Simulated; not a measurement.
**Run report: CoNi₃Si₈, single-point calculation**

The run: single-point calculation of CoNi₃Si₈ (Pm-3m, 12 atoms in the cell). Method and program: DFT, PBE, plane waves, PAW, Ueff = 1 eV on Ni d, no spin polarisation.

The structure was made by a generator, so it may or may not be a known phase. Figures and captions count atoms from 1; the log counts them from 0 in places.

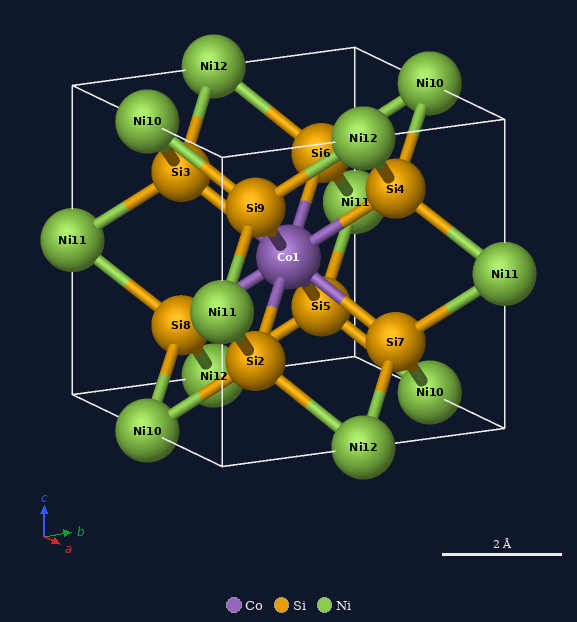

*The structure (ball-and-stick view of the cell of the calculation, seen slightly off an axis; atoms are numbered from 1 in the order of the input).*

Near neighbours in the crystal (not all of them lie inside the picture): Co has 8 Si at 2.32 Å; Si has 1 Co at 2.32 Å and 3 Ni at 2.35 Å; Ni has 8 Si at 2.35 Å.

## Input
```yaml
crystal:
  lattice:
    - [5.4109174562, 0.0, 0.0]
    - [0.0, 5.4109174562, 0.0]
    - [0.0, 0.0, 5.4109174562]
  atoms:
    - { symbol: Co, position: [0.5, 0.5, 0.5] }
    - { symbol: Si, position: [0.7480021926, 0.2519978074, 0.2519978074] }
    - { symbol: Si, position: [0.2519978074, 0.2519978074, 0.7480021926] }
    - { symbol: Si, position: [0.7480021926, 0.7480021926, 0.7480021926] }
    - { symbol: Si, position: [0.2519978074, 0.7480021926, 0.2519978074] }
    - { symbol: Si, position: [0.2519978074, 0.7480021926, 0.7480021926] }
    - { symbol: Si, position: [0.7480021926, 0.7480021926, 0.2519978074] }
    - { symbol: Si, position: [0.2519978074, 0.2519978074, 0.2519978074] }
    - { symbol: Si, position: [0.7480021926, 0.2519978074, 0.7480021926] }
    - { symbol: Ni, position: [0.5, 0.0, 0.0] }
    - { symbol: Ni, position: [0.0, 0.0, 0.5] }
    - { symbol: Ni, position: [0.0, 0.5, 0.0] }
basis:
  ecutwfc: 420
kpoints:
  mp_grid: { grid: [6, 6, 6] }
hamiltonian:
  xc: pbe
  hubbard: { sites: [{ species: Ni, l: d, u_eff: 1.0 }], double_counting: amf }
scf:
  occupations: { method: fermi_dirac, width: 0.15 }
output:
  forces: true
  eigenvalues: true
  stress: true
```

Machine: 1 thread of Intel Xeon (Granite Rapids), 128 GiB of memory available, shared host.

Launch command:
```bash
dft run input.yaml --threads 1 --pin off --max-ram 2560MiB --backend cpu --events-out ev --progress --plain --runs-dir out
```

## What the program printed
```
Co: projections on atomic orbitals take those of the free atom [Ne] 3s2 3p6 3d7 4s2, of charge +0.00 (hamiltonian.pseudopotentials.projection_atoms); the dataset's partial waves leave at most 1.4e-6 of an orbital's norm unspanned inside its sphere
Si: projections on atomic orbitals take those of the free atom [Ne] 3s2 3p2, of charge +0.00 (hamiltonian.pseudopotentials.projection_atoms); the dataset's partial waves leave at most 6.1e-8 of an orbital's norm unspanned inside its sphere
Ni: projections on atomic orbitals take those of the free atom [Ne] 3s2 3p6 3d8 4s2, of charge +0.00 (hamiltonian.pseudopotentials.projection_atoms); the dataset's partial waves leave at most 1.6e-6 of an orbital's norm unspanned inside its sphere
band count auto-derived: 65 (N_el = 103.0; filled up to band 52; 64 by the electrons, moments and atoms)
Engine: dft, x86_64-unknown-linux-gnu
Pseudopotentials: kind: paw
Pseudopotential: Co, paw, valence charge 17, recommended cutoff 420 eV (normal), Co.paw
Pseudopotential: Si, paw, valence charge 4, recommended cutoff 420 eV (normal), Si.paw
Pseudopotential: Ni, paw, valence charge 18, recommended cutoff 420 eV (normal), Ni.paw
Functional definition: PBE
  parameter kappa = 0.804
  parameter beta = 0.06672455060314922
  exchange = pbe_x(kappa = kappa, mu = beta*pi^2/3)
  correlation = pbe_c(beta = beta)
Crystal: 12 atoms, lattice volume = 158.421 Å³
Basis set: ecut = 420 eV, 3071 PW (Γ), exchange–correlation on 80×80×80 points (8 copies of the dense FFT grid, shifted against one another)
Bands: 65, of which v1, the nominal top of the filled ones, is band 52 counted from 1 (51 counted from 0)
Symmetry: 48 space group operations
Space group: Pm-3m (ITA 221), of the structure as read, at distance tolerance 5.4e-5 Å
k-points: 20 of 216
Non-local potential: Co, projectors of the file, l = 0: 3, l = 1: 2, l = 2: 3, l = 3: 1
Non-local potential: Si, projectors of the file, l = 0: 2, l = 1: 2, l = 2: 2
Non-local potential: Ni, projectors of the file, l = 0: 3, l = 1: 2, l = 2: 3, l = 3: 1
PAW form: soft (Blöchl's): semilocal exchange-correlation on the pseudo side does not see the compensation charge
PAW one-centre angular grid: Co, 590 points (default); XC on 64 Gauss nodes
PAW one-centre angular grid: Si, 110 points (default); XC on 64 Gauss nodes
PAW one-centre angular grid: Ni, 590 points (default); XC on 64 Gauss nodes
Initial density: superposition of atomic densities (chi_scale 0.1, normalization cell, long waves of neutral atoms under a Hubbard term (reshape's long-wave potential 0.00 eV rms, cloud 2.50 Å wide))
Initial wavefunctions: pseudopotential atomic-orbital guess
Functional: x = pbe(κ = 0.804, μ = 0.2195149727645171), c = pbe(β = 0.06672455060314922)
SCF iter   1: F=—  HF=-27741.033538 eV  |F-HF|=—  |Δ(HF+E_count)|=         —  Δρ=1.17e-1  dr2=2.59e1  ethr=3.10e-3  ⟨swp⟩=8.4  Hψ=5616  notcnv=0
preconditioner: auto → Kerker (q_TF=auto, 2.539 Å⁻¹)  [metal: Δε(μ)=0.166 eV  Ē_g=8.085 eV  σ=0.150 eV  W_gap=0.26  n_scr=32 (ndim 8)  ℏωp=24.9 eV  f_vac=0.000  D(μ)=2.26/eV (n_scr^D=6)]
SCF iter   2: F=—  HF=-27741.459655 eV  |F-HF|=—  |Δ(HF+E_count)|=   4.26e-1  Δρ=2.08e-1  dr2=4.21e1  ethr=3.10e-3  ⟨swp⟩=4.4  Hψ=3308  notcnv=0  defer=9
SCF iter   3: F=—  HF=-27737.999542 eV  |F-HF|=—  |Δ(HF+E_count)|=    3.46e0  Δρ=5.63e-2  dr2=3.15e0  ethr=3.10e-3  ⟨swp⟩=3.2  Hψ=2915  notcnv=0  defer=2
SCF iter   4: F=—  HF=-27737.498705 eV  |F-HF|=—  |Δ(HF+E_count)|=   5.01e-1  Δρ=5.10e-2  dr2=3.96e0  ethr=3.06e-3  ⟨swp⟩=2.1  Hψ=2242  notcnv=0  defer=2
SCF iter   5: F=—  HF=-27736.871698 eV  |F-HF|=—  |Δ(HF+E_count)|=   6.27e-1  Δρ=2.47e-2  dr2=7.46e-1  ethr=3.06e-3  ⟨swp⟩=2.7  Hψ=1999  notcnv=0  defer=3
SCF iter   6: F=—  HF=-27736.875997 eV  |F-HF|=—  |Δ(HF+E_count)|=   4.30e-3  Δρ=1.57e-2  dr2=2.77e-1  ethr=7.24e-4  ⟨swp⟩=1.4  Hψ=1492  notcnv=0  defer=3
SCF iter   7: F=—  HF=-27736.864040 eV  |F-HF|=—  |Δ(HF+E_count)|=   1.20e-2  Δρ=1.07e-2  dr2=1.61e-1  ethr=2.69e-4  ⟨swp⟩=2.0  Hψ=1864  notcnv=0  defer=3
SCF iter   8: F=—  HF=-27736.858699 eV  |F-HF|=—  |Δ(HF+E_count)|=   5.34e-3  Δρ=2.33e-3  dr2=8.29e-3  ethr=1.56e-4  ⟨swp⟩=1.0  Hψ=1448  notcnv=0  defer=3
SCF iter   9: F=—  HF=-27736.858805 eV  |F-HF|=—  |Δ(HF+E_count)|=   1.05e-4  Δρ=5.57e-4  dr2=4.56e-4  ethr=8.05e-6  ⟨swp⟩=1.3  Hψ=1350  notcnv=0  defer=3
SCF iter  10: F=—  HF=-27736.858835 eV  |F-HF|=—  |Δ(HF+E_count)|=   3.03e-5  Δρ=3.12e-4  dr2=1.55e-4  ethr=4.43e-7  ⟨swp⟩=2.0  Hψ=2105  notcnv=0  defer=3
SCF iter  11: F=—  HF=-27736.858832 eV  |F-HF|=—  |Δ(HF+E_count)|=   2.68e-6  Δρ=5.85e-5  dr2=6.39e-6  ethr=1.51e-7  ⟨swp⟩=1.0  Hψ=1297  notcnv=0  defer=3
SCF iter  12: F=—  HF=-27736.858826 eV  |F-HF|=—  |Δ(HF+E_count)|=   6.38e-6  Δρ=2.38e-5  dr2=6.23e-7  ethr=6.21e-9  ⟨swp⟩=1.8  Hψ=1354  notcnv=0  defer=3
SCF iter  13: F=-27736.858826 eV  HF=-27736.858826 eV  |F-HF|=4.28e-8  |Δ(HF+E_count)|=   4.69e-8  Δρ=5.61e-6  dr2=5.23e-8  ethr=9.71e-11  ⟨swp⟩=6.8  Hψ=5841  notcnv=0
SCF 1 converged in 13 iterations: F = -27736.858826 eV  dr2 = 5.23e-8
  greatest PAW one-centre occupation: 1.000 electrons in one spin orbital (limit 2), on the Ni atom at site 9 (counted from 0), in its partial waves of l = 1
```

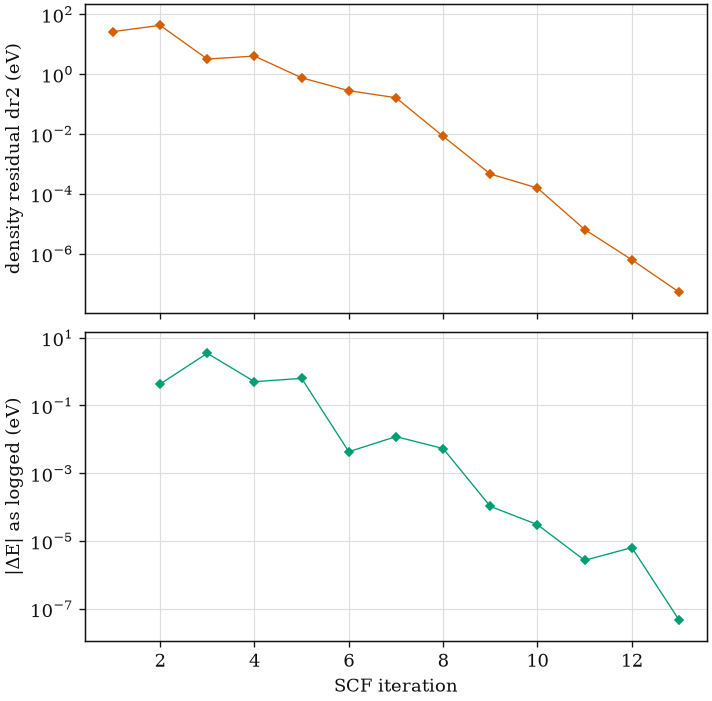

*Convergence of the self-consistent field: density residual dr2 and size of the energy change against the SCF iteration.*

The residual falls almost steadily, with no more than small rises.

```
SCF converged after 13 iterations
Free energy (F): -27736.858826 eV
Harris-Foulkes:  -27736.858826 eV  (|F-HF|=4.28e-8)
Internal energy: -27736.691475 eV  (E = F + TS)
E sigma→0 (E₀):  -27736.775150 eV
Entropy (-TS):   -0.167351 eV (-13.946 meV/atom)
Fermi energy:    13.068796 eV
--- Per-component energies (eV) ---
  E_band       = -1332.562991
  E_kinetic    = 1655.955492
  E_local      = -18857.055867  (includes V_loc(G=0)·N_el)
  E_nonlocal   = 2536.904818
  E_hartree    = 8162.622729
  E_xc         = -871.117040
  E_vxc        = -929.733450  (∫ρ·V_xc dr)
  E_hubbard    = -0.029439  (on-site DFT+U / exact-exchange correction)
  E_vhub       = -0.058879  (the Hubbard potential's part of the band-sum identity)
  E_paw        = -10493.856253  (= ΣΔE_a)
  E_vpaw       = -2063.801780  (= ΣTr[D̂ρ^β])
  E_aug_tail   = 0.001585  (compensation charges beyond the density's cutoff)
  E_ewald      = -9870.117499
  E_smearing   = -0.167351  (= −TS)
  E_closure    = 0.000000  (closes the sum)
  Σ components = -27736.858826   (vs F -27736.858826, Δ=0.00e0)
DFT+U double counting: amf (around mean field; hamiltonian.hubbard.double_counting)
--- Forces (eV/Å), atoms counted from 1 ---
  atom   1  Co     0.00000000    -0.00000000    -0.00000000
  atom   2  Si    -0.00388931     0.00388931     0.00388931
  atom   3  Si     0.00388931     0.00388931    -0.00388931
  atom   4  Si    -0.00388931    -0.00388931    -0.00388931
  atom   5  Si     0.00388931    -0.00388931     0.00388931
  atom   6  Si     0.00388931    -0.00388931    -0.00388931
  atom   7  Si    -0.00388931    -0.00388931     0.00388931
  atom   8  Si     0.00388931     0.00388931     0.00388931
  atom   9  Si    -0.00388931     0.00388931    -0.00388931
  atom  10  Ni     0.00000000    -0.00000000     0.00000000
  atom  11  Ni     0.00000000     0.00000000     0.00000000
  atom  12  Ni     0.00000000     0.00000000     0.00000000
  max |Σ_I F_I| component: 6.94e-18 eV/Å
--- Stress (GPa, compression-positive) ---
       -0.038687       0.000000       0.000000
       -0.000000      -0.038687       0.000000
        0.000000       0.000000      -0.038687
  P = ⅓ Tr σ = -0.0387 GPa (-0.387 kbar)
--- Band table (eV; the first three rows and the last of 20) ---
  k-point 0: bands = ["-91.4412", "-91.4412", "-91.4412", "-82.3121", "-51.8474", "-51.8474", "-51.8474", "-51.8472", "-51.8472", "-51.8472", "-51.8131", "-51.8131", "-51.8131", "-45.6191", "-45.6191", "-45.6191", "-0.5885", "3.3919", "3.3919", "3.3919", "5.1743", "5.1743", "5.3439", "5.9505", "5.9505", "5.9505", "8.1185", "8.1185", "8.1185", "8.6772", "8.6772", "8.6772", "8.7828", "8.7828", "8.7828", "9.6660", "9.6660", "9.6660", "9.6680", "9.6680", "9.8109", "9.9060", "9.9060", "10.0366", "10.0410", "10.0410", "10.0410", "10.7627", "10.7627", "12.8896", "13.0921", "13.0921", "13.0921", "14.8049", "14.8049", "14.8360", "15.1616", "15.1616", "15.1616", "15.5704", "15.5704", "15.5704", "17.9385", "17.9385", "17.9385"]
  k-point 1: bands = ["-91.4412", "-91.4412", "-91.4412", "-82.3121", "-51.8474", "-51.8474", "-51.8474", "-51.8473", "-51.8473", "-51.8472", "-51.8131", "-51.8131", "-51.8131", "-45.6191", "-45.6191", "-45.6191", "-0.4513", "2.6286", "3.4998", "3.4998", "5.3028", "5.4095", "5.6268", "5.6268", "6.0548", "6.1616", "7.9014", "8.0904", "8.1263", "8.1263", "8.1741", "8.5998", "8.5998", "8.9897", "8.9897", "9.6327", "9.6665", "9.7576", "9.7684", "9.7684", "9.9510", "9.9713", "10.0345", "10.0990", "10.2090", "10.2090", "10.2562", "10.7682", "10.9789", "12.8579", "13.1702", "13.3188", "13.3188", "13.9510", "13.9510", "14.8512", "14.9871", "15.1956", "15.2642", "15.5541", "16.8354", "16.9900", "16.9900", "18.1192", "18.1192"]
  k-point 2: bands = ["-91.4412", "-91.4412", "-91.4412", "-82.3121", "-51.8474", "-51.8473", "-51.8473", "-51.8473", "-51.8473", "-51.8472", "-51.8131", "-51.8131", "-51.8131", "-45.6191", "-45.6191", "-45.6191", "-0.0423", "1.5435", "3.8177", "3.8177", "4.9728", "4.9728", "5.6800", "5.7899", "6.3583", "7.1709", "7.2584", "7.3931", "7.6270", "8.1555", "8.1555", "8.4204", "8.4204", "9.3622", "9.3622", "9.3928", "9.6673", "9.8234", "9.8363", "9.8363", "9.9898", "10.0255", "10.1269", "10.2777", "10.6472", "10.7710", "10.7710", "10.8646", "11.3260", "12.6580", "12.6580", "12.8324", "13.2552", "13.3688", "14.1972", "14.1972", "14.9960", "15.8502", "16.3592", "16.4938", "16.6503", "17.3186", "17.3186", "18.3246", "18.3246"]
  k-point 19: bands = ["-91.4412", "-91.4412", "-91.4412", "-82.3121", "-51.8476", "-51.8476", "-51.8476", "-51.8470", "-51.8470", "-51.8470", "-51.8136", "-51.8129", "-51.8129", "-45.6191", "-45.6191", "-45.6191", "2.6414", "2.6414", "2.6414", "2.6481", "3.1942", "3.1942", "3.1942", "3.3428", "8.4677", "8.4677", "8.4677", "8.5108", "8.5108", "8.6165", "8.6165", "8.6165", "9.5617", "9.6861", "9.6861", "9.6861", "9.8600", "9.8600", "9.8600", "10.2066", "10.2066", "10.2066", "10.5403", "10.5403", "11.6979", "11.6979", "11.6979", "11.8741", "11.8741", "11.8741", "11.8926", "11.8926", "14.9432", "14.9432", "14.9432", "15.0436", "15.0436", "15.0436", "15.1868", "15.2670", "15.2670", "15.2670", "15.3104", "15.3104", "15.9216"]
Occupation matrices written to [file]
```

## Summary

| quantity | value |
| --- | --- |
| outcome | converged |
| space group (tolerance 0.01 Å) | Pm-3m (221) |
| electrons treated | 103 |
| free energy | −27736.8588 eV |
| Fermi energy | 13.069 eV |
| gap on the k-point mesh | none (metallic) |
| pressure | −0.04 GPa |
| largest force (length of the vector) | 0.007 eV/Å |
| wall time | 13 s |
| peak memory | 0.66 GiB |

Settings chosen away from the usual ones: kpoints.mp_grid.grid set to [6, 6, 6] (from [8, 8, 8]); hamiltonian.hubbard set to {"sites": [{"species": "Ni", "l": "d", "u_eff": 1.0}], "double_counting": "amf"}. These settings are looser than, or depart from, a standard set-up, so the numbers are not reference values for this system. The run has no spin polarisation, so a magnetic state may lie lower.
